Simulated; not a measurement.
# TePb (Fm-3m): heat capacity C_V against temperature, fitted and tested on a withheld row

System: TePb (Fm-3m), 1 Te and 1 Pb in the cell. Cell as run: a = 4.512, b = 4.512, c = 4.512 Å, angles 60.0, 60.0, 60.0°, 2 atoms. From the study “TePb (Fm-3m): from the cell to its phonons”.

Method: DFT LDA, scalar-relativistic, plane waves, PAW; PAW set soft_1. Settings shared by all rows: cutoff 420 eV, 20×20×20 k-mesh, 2×2×2 q-mesh, fixed occupations, PAW set soft 1. Without the field, the optical modes at Γ form one degenerate level at 47 cm⁻¹. With the macroscopic field of the longitudinal modes the top of the zone-centre spectrum lies at 114 cm⁻¹, against 47 cm⁻¹ without it. Spin-orbit coupling is left out, which can matter for the heavy elements here. These are harmonic frequencies at zero temperature: anharmonic shifts, linewidths and thermal expansion are left out.

Harmonic thermodynamic functions per atom, from the density of states. Interpolated from a 2×2×2 q mesh.

The table, with one value held back:

| temperature (K) | heat capacity C_V (J/mol-atom/K) |
| --- | --- |
| 0 | 0.00 |
| 50 | 17.51 |
| 100 | 22.67 |
| 200 | 24.34 |
| 300 | ? |
| 400 | 24.79 |
| 500 | 24.84 |
| 600 | 24.87 |
| 700 | 24.89 |
| 800 | 24.90 |
| 900 | 24.91 |
| 1000 | 24.92 |

Choose a law, fit it, and give the withheld heat capacity C_V (temperature = 300 K).

**Law.** At high temperature the harmonic heat capacity approaches 3R as C_V = 3R (1 − Θ²/20T² + b/T⁴), a parabola in 1/T², with Θ the second-moment Debye temperature. Only rows above 0.85 × 3R are used. In symbols, C_V = c0 + c1 w + c2 w², w = 10⁴/T², with heat capacity C_V in J/mol-atom/K.

**Fit.** Least squares on 9 rows gives c0 = 24.94, c1 = -2.4439 and c2 = 0.1739.

| temperature (K) | w | computed | fit | computed − fit |
| --- | --- | --- | --- | --- |
| 100 | 1 | 22.67 | 22.670 | 0.000 |
| 200 | 0.25 | 24.34 | 24.340 | 0.000 |
| 400 | 0.0625 | 24.79 | 24.788 | 0.002 |
| 500 | 0.04 | 24.84 | 24.843 | -0.003 |
| 600 | 0.027778 | 24.87 | 24.872 | -0.002 |
| 700 | 0.020408 | 24.89 | 24.890 | 0.000 |
| 800 | 0.015625 | 24.90 | 24.902 | -0.002 |
| 900 | 0.012346 | 24.91 | 24.910 | 0.000 |
| 1000 | 0.01 | 24.92 | 24.916 | 0.004 |

The intercept, 24.94, stands against 3R = 24.94 J/(mol K). From the linear term, Θ = √(−20 × 10⁴ c1 / c0) = 140 K.

**Prediction.** At temperature = 300 K, w = 0.11111, so the law predicts 24.671 J/mol-atom/K. The computed value is 24.67 J/mol-atom/K, within one unit of its last digit of the prediction. The row lies between fitted rows, so this is an interpolation. The miss is of the size of the rounding of the printed values.

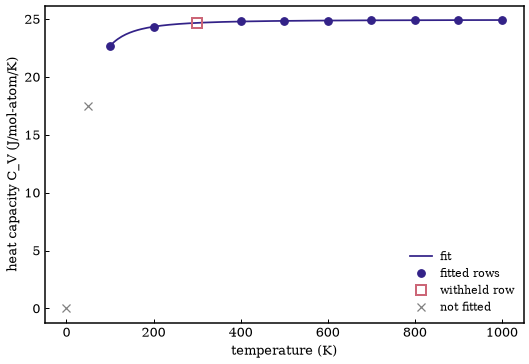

The rows, the fitted law and the withheld row.

Measured cost: 3.1 min on 4 threads of Intel Xeon Platinum 8488C (Sapphire Rapids), shared host (DFPT phonons, LDA, TePb, 2 atoms, k-mesh 20×20×20, cutoff 420 eV, q-mesh 2×2×2).

[Hosts, paths, dates, database ids (printed as entryN), source tags and the programs' standing remarks are cut or masked in the printed files.]
